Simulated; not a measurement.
# SiN₂ (triplet): wB97M-V, B2PLYP over vertical spin and charge gaps, def2-QZVPP

Aim: run SiN₂ (triplet) with these functionals over vertical spin and charge gaps, and hold them against the top wave-function level at the same points.

Computed with an electronic-structure code, Gaussian basis. Level: def2-QZVPP, all electrons in the functionals, frozen cores in the correlation of double hybrids and RPA.

Plan: wB97M-V, B2PLYP, at charge 0, triplet; charge 0, singlet; charge 0, quintet; charge 1, doublet; charge 1, quartet.

2 further runs of the same task are left out: 2 set aside as unsound or not needed.

## 1. What is computed

The geometry is a PBE0/def2-TZVP stationary point (not a proven minimum).

3 atoms, charge 0, spin multiplicity 3.

Atoms are counted from 1 here; the program's logs count them from 0.

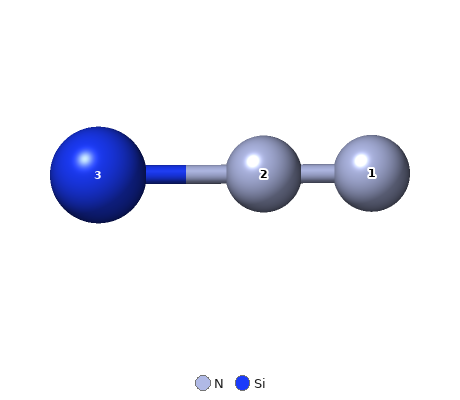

The structure; nitrogen light blue, silicon blue; atoms are numbered from 1 in the order of the file.

No dispersion term is added; wB97M-V holds VV10 nonlocal correlation.

The geometry shown and the zero of energy belong to the point charge 0, triplet. The yardstick, UCCSD(T), and other wave-function levels (R restricted, U unrestricted, valence and pair active spaces) come from earlier runs.

## 2. wB97M-V, charge 0, triplet

The input, in.yaml:

```yaml
crystal:
  periodic: [false, false, false]
  atoms:
    - {symbol: N, position_ang: [0.000000, 0.000000, -1.338000]}
    - {symbol: N, position_ang: [0.000000, 0.000000, -0.201300]}
    - {symbol: Si, position_ang: [0.000000, 0.000000, 1.539300]}
basis:
  gaussian: {orbitals: "def2-QZVPP.json"}
magnetization: {spin_polarized: true, initial_magnetization: 2}
hamiltonian: {xc: {name: wB97M-V}}
output: {orbitals: {seedname: orbitals}}
```

On the command line:

```sh
dft run in.yaml --threads 1 --pin off --events-out ev --progress --plain --max-ram 2393MiB
```

The log of the run:

```text
Functional definition: wB97M-V
  name "wB97M-V"
  cite "Mardirossian & Head-Gordon, J. Chem. Phys. 144, 214110 (2016) doi:10.1063/1.4952647"
  cite "Becke, J. Chem. Phys. 107, 8554 (1997) doi:10.1063/1.475007"
  cite "Vydrov & Van Voorhis, J. Chem. Phys. 133, 244103 (2010) doi:10.1063/1.3521275"
  # Of w^i u^j: cxij and so on, Table III.
  parameter omega = 0.3/bohr
  parameter cx = 0.15
  parameter cx01 = 1.007
  parameter cx10 = 0.259
  parameter css00 = 0.443
  parameter css04 = -1.437
  parameter css10 = -4.535
  parameter css20 = -3.390
  parameter css43 = 4.278
  parameter cos00 = 1.000
  parameter cos10 = 1.358
  parameter cos20 = 2.924
  parameter cos21 = -8.812
  parameter cos60 = -1.390
  parameter cos61 = 9.142
  parameter b = 6.0
  parameter c = 0.01
  gx(w, u) = 1 - cx + cx01*u + cx10*w
  gss(w, u) = css00 + css04*u^4 + css10*w + css20*w^2 + css43*w^4*u^3
  gos(w, u) = cos00 + cos10*w + (cos20 + cos21*u)*w^2 + (cos60 + cos61*u)*w^6
  exchange = spin_sum(e_x_unif_sr(omega)*gx(b97_w, b97_u_x)) + cx*exact_x_sr(omega) + exact_x_lr(omega)
  correlation = spin_sum(e_c_pw_mod_same_spin*gss(b97_w, b97_u_same))
      + integral(e_c_pw_mod_opposite_spin*gos(b97_w_opposite, b97_u_opposite)) + vv10(b, c)
695 factors; their error is unknown
144 factors; integrals over basis functions are off by at most 8.4e-5 eV
mean field evaluation 1: about -10849.2027 eV, gradient 3.3e1 eV
mean field evaluation 2: about -10841.9483 eV, gradient 5.2e1 eV
mean field evaluation 4: about -10855.5854 eV, gradient 5.5e0 eV
mean field evaluation 8: about -10855.7533 eV, gradient 1.1e-1 eV
mean field evaluation 16: about -10855.7585 eV, gradient 2.1e-3 eV
mean field -10855.75847393 eV, -398.9417656196 hartree, gradient 4.7e-5 eV, S^2 2.025641; 0 other end points of the search recorded, 0 dependent functions left out
reference -10855.75851203 eV, -398.9417670199 hartree; 15, 13 occupied and 169, 171 virtual orbitals, 695 factors
Total energy: -10855.75851203 eV, -398.9417670199 hartree
```

Run time: 27 s. Hardware: 1 thread of Arm Neoverse N1, shared host; peak memory 0.45 GiB.

From the report: ⟨S²⟩ of the determinant 2.026 (pure triplet: 2.00).

## 3. wB97M-V, charge 0, singlet

in.yaml: that of step 2 with these lines changed.

```diff
@@ -8,3 +8,3 @@
   gaussian: {orbitals: "def2-QZVPP.json"}
-magnetization: {spin_polarized: true, initial_magnetization: 2}
+magnetization: {spin_polarized: true, initial_magnetization: 0}
 hamiltonian: {xc: {name: wB97M-V}}
```

The command is unchanged.

The log of the run:

```text
Functional definition: wB97M-V
  name "wB97M-V"
  cite "Mardirossian & Head-Gordon, J. Chem. Phys. 144, 214110 (2016) doi:10.1063/1.4952647"
  cite "Becke, J. Chem. Phys. 107, 8554 (1997) doi:10.1063/1.475007"
  cite "Vydrov & Van Voorhis, J. Chem. Phys. 133, 244103 (2010) doi:10.1063/1.3521275"
  # Of w^i u^j: cxij and so on, Table III.
  parameter omega = 0.3/bohr
  parameter cx = 0.15
  parameter cx01 = 1.007
  parameter cx10 = 0.259
  parameter css00 = 0.443
  parameter css04 = -1.437
  parameter css10 = -4.535
  parameter css20 = -3.390
  parameter css43 = 4.278
  parameter cos00 = 1.000
  parameter cos10 = 1.358
  parameter cos20 = 2.924
  parameter cos21 = -8.812
  parameter cos60 = -1.390
  parameter cos61 = 9.142
  parameter b = 6.0
  parameter c = 0.01
  gx(w, u) = 1 - cx + cx01*u + cx10*w
  gss(w, u) = css00 + css04*u^4 + css10*w + css20*w^2 + css43*w^4*u^3
  gos(w, u) = cos00 + cos10*w + (cos20 + cos21*u)*w^2 + (cos60 + cos61*u)*w^6
  exchange = spin_sum(e_x_unif_sr(omega)*gx(b97_w, b97_u_x)) + cx*exact_x_sr(omega) + exact_x_lr(omega)
  correlation = spin_sum(e_c_pw_mod_same_spin*gss(b97_w, b97_u_same))
      + integral(e_c_pw_mod_opposite_spin*gos(b97_w_opposite, b97_u_opposite)) + vv10(b, c)
695 factors; their error is unknown
144 factors; integrals over basis functions are off by at most 8.4e-5 eV
mean field evaluation 1: about -10849.3621 eV, gradient 3.2e1 eV
mean field evaluation 2: about -10844.4334 eV, gradient 4.6e1 eV
mean field evaluation 4: about -10854.8813 eV, gradient 5.2e0 eV
mean field evaluation 8: about -10855.0059 eV, gradient 1.4e-1 eV
mean field evaluation 16: about -10855.0061 eV, gradient 6.1e-5 eV
mean field evaluation 32: about -10854.6437 eV, gradient 3.3e0 eV
mean field evaluation 64: about -10855.0061 eV, gradient 5.3e-6 eV
mean field -10855.45284697 eV, -398.9305340360 hartree, gradient 2.1e-5 eV, S^2 1.012085; 6 other end points of the search recorded, 0 dependent functions left out
reference -10855.45288523 eV, -398.9305354418 hartree; 14, 14 occupied and 170, 170 virtual orbitals, 695 factors
Total energy: -10855.45288523 eV, -398.9305354418 hartree
```

It took 2.1 min on 1 thread of Arm Neoverse N1, shared host; peak memory 0.6 GiB.

From the report: ⟨S²⟩ of the determinant 1.012 (pure singlet: 0.00). The determinant is far from a pure spin state, so its energy mixes those of several spin states (harmless only where they are near-degenerate, as at dissociation).

From charge 0, triplet: +29.5 kJ/mol.

## 4. wB97M-V, charge 0, quintet

in.yaml: that of step 3 with these lines changed.

```diff
@@ -8,3 +8,3 @@
   gaussian: {orbitals: "def2-QZVPP.json"}
-magnetization: {spin_polarized: true, initial_magnetization: 0}
+magnetization: {spin_polarized: true, initial_magnetization: 4}
 hamiltonian: {xc: {name: wB97M-V}}
```

The command is unchanged.

The log of the run:

```text
Functional definition: wB97M-V
  name "wB97M-V"
  cite "Mardirossian & Head-Gordon, J. Chem. Phys. 144, 214110 (2016) doi:10.1063/1.4952647"
  cite "Becke, J. Chem. Phys. 107, 8554 (1997) doi:10.1063/1.475007"
  cite "Vydrov & Van Voorhis, J. Chem. Phys. 133, 244103 (2010) doi:10.1063/1.3521275"
  # Of w^i u^j: cxij and so on, Table III.
  parameter omega = 0.3/bohr
  parameter cx = 0.15
  parameter cx01 = 1.007
  parameter cx10 = 0.259
  parameter css00 = 0.443
  parameter css04 = -1.437
  parameter css10 = -4.535
  parameter css20 = -3.390
  parameter css43 = 4.278
  parameter cos00 = 1.000
  parameter cos10 = 1.358
  parameter cos20 = 2.924
  parameter cos21 = -8.812
  parameter cos60 = -1.390
  parameter cos61 = 9.142
  parameter b = 6.0
  parameter c = 0.01
  gx(w, u) = 1 - cx + cx01*u + cx10*w
  gss(w, u) = css00 + css04*u^4 + css10*w + css20*w^2 + css43*w^4*u^3
  gos(w, u) = cos00 + cos10*w + (cos20 + cos21*u)*w^2 + (cos60 + cos61*u)*w^6
  exchange = spin_sum(e_x_unif_sr(omega)*gx(b97_w, b97_u_x)) + cx*exact_x_sr(omega) + exact_x_lr(omega)
  correlation = spin_sum(e_c_pw_mod_same_spin*gss(b97_w, b97_u_same))
      + integral(e_c_pw_mod_opposite_spin*gos(b97_w_opposite, b97_u_opposite)) + vv10(b, c)
695 factors; their error is unknown
144 factors; integrals over basis functions are off by at most 8.4e-5 eV
mean field evaluation 1: about -10841.6853 eV, gradient 3.7e1 eV
mean field evaluation 2: about -10795.2664 eV, gradient 9.2e1 eV
mean field evaluation 4: about -10849.4025 eV, gradient 8.7e0 eV
mean field evaluation 8: about -10850.1218 eV, gradient 2.7e-1 eV
mean field evaluation 16: about -10850.1305 eV, gradient 4.0e-3 eV
mean field -10850.13049882 eV, -398.7349413489 hartree, gradient 7.7e-5 eV, S^2 6.008323; 1 other end points of the search recorded, 0 dependent functions left out
reference -10850.13053480 eV, -398.7349426714 hartree; 16, 12 occupied and 168, 172 virtual orbitals, 695 factors
Total energy: -10850.13053480 eV, -398.7349426714 hartree
```

It took 32 s on 1 thread of Arm Neoverse N1, shared host; peak memory 0.45 GiB.

From the report: ⟨S²⟩ of the determinant 6.008 (pure quintet: 6.00).

From charge 0, triplet: +543.0 kJ/mol.

## 5. wB97M-V, charge 1, doublet

in.yaml: that of step 4 with these lines changed.

```diff
@@ -8,3 +8,4 @@
   gaussian: {orbitals: "def2-QZVPP.json"}
-magnetization: {spin_polarized: true, initial_magnetization: 4}
+total_charge: 1
+magnetization: {spin_polarized: true, initial_magnetization: 1}
 hamiltonian: {xc: {name: wB97M-V}}
```

Same command.

The log of the run:

```text
Functional definition: wB97M-V
  name "wB97M-V"
  cite "Mardirossian & Head-Gordon, J. Chem. Phys. 144, 214110 (2016) doi:10.1063/1.4952647"
  cite "Becke, J. Chem. Phys. 107, 8554 (1997) doi:10.1063/1.475007"
  cite "Vydrov & Van Voorhis, J. Chem. Phys. 133, 244103 (2010) doi:10.1063/1.3521275"
  # Of w^i u^j: cxij and so on, Table III.
  parameter omega = 0.3/bohr
  parameter cx = 0.15
  parameter cx01 = 1.007
  parameter cx10 = 0.259
  parameter css00 = 0.443
  parameter css04 = -1.437
  parameter css10 = -4.535
  parameter css20 = -3.390
  parameter css43 = 4.278
  parameter cos00 = 1.000
  parameter cos10 = 1.358
  parameter cos20 = 2.924
  parameter cos21 = -8.812
  parameter cos60 = -1.390
  parameter cos61 = 9.142
  parameter b = 6.0
  parameter c = 0.01
  gx(w, u) = 1 - cx + cx01*u + cx10*w
  gss(w, u) = css00 + css04*u^4 + css10*w + css20*w^2 + css43*w^4*u^3
  gos(w, u) = cos00 + cos10*w + (cos20 + cos21*u)*w^2 + (cos60 + cos61*u)*w^6
  exchange = spin_sum(e_x_unif_sr(omega)*gx(b97_w, b97_u_x)) + cx*exact_x_sr(omega) + exact_x_lr(omega)
  correlation = spin_sum(e_c_pw_mod_same_spin*gss(b97_w, b97_u_same))
      + integral(e_c_pw_mod_opposite_spin*gos(b97_w_opposite, b97_u_opposite)) + vv10(b, c)
695 factors; their error is unknown
144 factors; integrals over basis functions are off by at most 8.4e-5 eV
mean field evaluation 1: about -10838.0283 eV, gradient 4.4e1 eV
mean field evaluation 2: about -10833.2940 eV, gradient 5.5e1 eV
mean field evaluation 4: about -10847.4786 eV, gradient 5.7e0 eV
mean field evaluation 8: about -10847.6684 eV, gradient 1.1e-1 eV
mean field evaluation 16: about -10847.6741 eV, gradient 9.5e-4 eV
mean field -10847.67411794 eV, -398.6446710166 hartree, gradient 6.8e-5 eV, S^2 0.761298; 0 other end points of the search recorded, 0 dependent functions left out
reference -10847.67415923 eV, -398.6446725340 hartree; 14, 13 occupied and 170, 171 virtual orbitals, 695 factors
Total energy: -10847.67415923 eV, -398.6446725340 hartree
```

It took 27 s on 1 thread of Arm Neoverse N1, shared host; peak memory 0.44 GiB.

From the report: ⟨S²⟩ of the determinant 0.761 (pure doublet: 0.75).

From charge 0, triplet: +780.0 kJ/mol.

## 6. wB97M-V, charge 1, quartet

in.yaml: that of step 5 with these lines changed.

```diff
@@ -9,3 +9,3 @@
 total_charge: 1
-magnetization: {spin_polarized: true, initial_magnetization: 1}
+magnetization: {spin_polarized: true, initial_magnetization: 3}
 hamiltonian: {xc: {name: wB97M-V}}
```

The command is unchanged.

The log of the run:

```text
Functional definition: wB97M-V
  name "wB97M-V"
  cite "Mardirossian & Head-Gordon, J. Chem. Phys. 144, 214110 (2016) doi:10.1063/1.4952647"
  cite "Becke, J. Chem. Phys. 107, 8554 (1997) doi:10.1063/1.475007"
  cite "Vydrov & Van Voorhis, J. Chem. Phys. 133, 244103 (2010) doi:10.1063/1.3521275"
  # Of w^i u^j: cxij and so on, Table III.
  parameter omega = 0.3/bohr
  parameter cx = 0.15
  parameter cx01 = 1.007
  parameter cx10 = 0.259
  parameter css00 = 0.443
  parameter css04 = -1.437
  parameter css10 = -4.535
  parameter css20 = -3.390
  parameter css43 = 4.278
  parameter cos00 = 1.000
  parameter cos10 = 1.358
  parameter cos20 = 2.924
  parameter cos21 = -8.812
  parameter cos60 = -1.390
  parameter cos61 = 9.142
  parameter b = 6.0
  parameter c = 0.01
  gx(w, u) = 1 - cx + cx01*u + cx10*w
  gss(w, u) = css00 + css04*u^4 + css10*w + css20*w^2 + css43*w^4*u^3
  gos(w, u) = cos00 + cos10*w + (cos20 + cos21*u)*w^2 + (cos60 + cos61*u)*w^6
  exchange = spin_sum(e_x_unif_sr(omega)*gx(b97_w, b97_u_x)) + cx*exact_x_sr(omega) + exact_x_lr(omega)
  correlation = spin_sum(e_c_pw_mod_same_spin*gss(b97_w, b97_u_same))
      + integral(e_c_pw_mod_opposite_spin*gos(b97_w_opposite, b97_u_opposite)) + vv10(b, c)
695 factors; their error is unknown
144 factors; integrals over basis functions are off by at most 8.4e-5 eV
mean field evaluation 1: about -10818.1413 eV, gradient 6.5e1 eV
mean field evaluation 2: about -10614.2731 eV, gradient 1.7e2 eV
mean field evaluation 4: about -10839.7197 eV, gradient 3.0e1 eV
mean field evaluation 8: about -10844.3205 eV, gradient 4.7e-1 eV
mean field evaluation 16: about -10844.3357 eV, gradient 4.5e-3 eV
mean field -10844.33574050 eV, -398.5219879086 hartree, gradient 2.3e-5 eV, S^2 3.769889; 0 other end points of the search recorded, 0 dependent functions left out
reference -10844.33578157 eV, -398.5219894179 hartree; 15, 12 occupied and 169, 172 virtual orbitals, 695 factors
Total energy: -10844.33578157 eV, -398.5219894179 hartree
```

It took 30 s on 1 thread of Arm Neoverse N1, shared host; peak memory 0.44 GiB.

From the report: ⟨S²⟩ of the determinant 3.770 (pure quartet: 3.75).

From charge 0, triplet: +1102.1 kJ/mol.

[end of part 1 of 2]
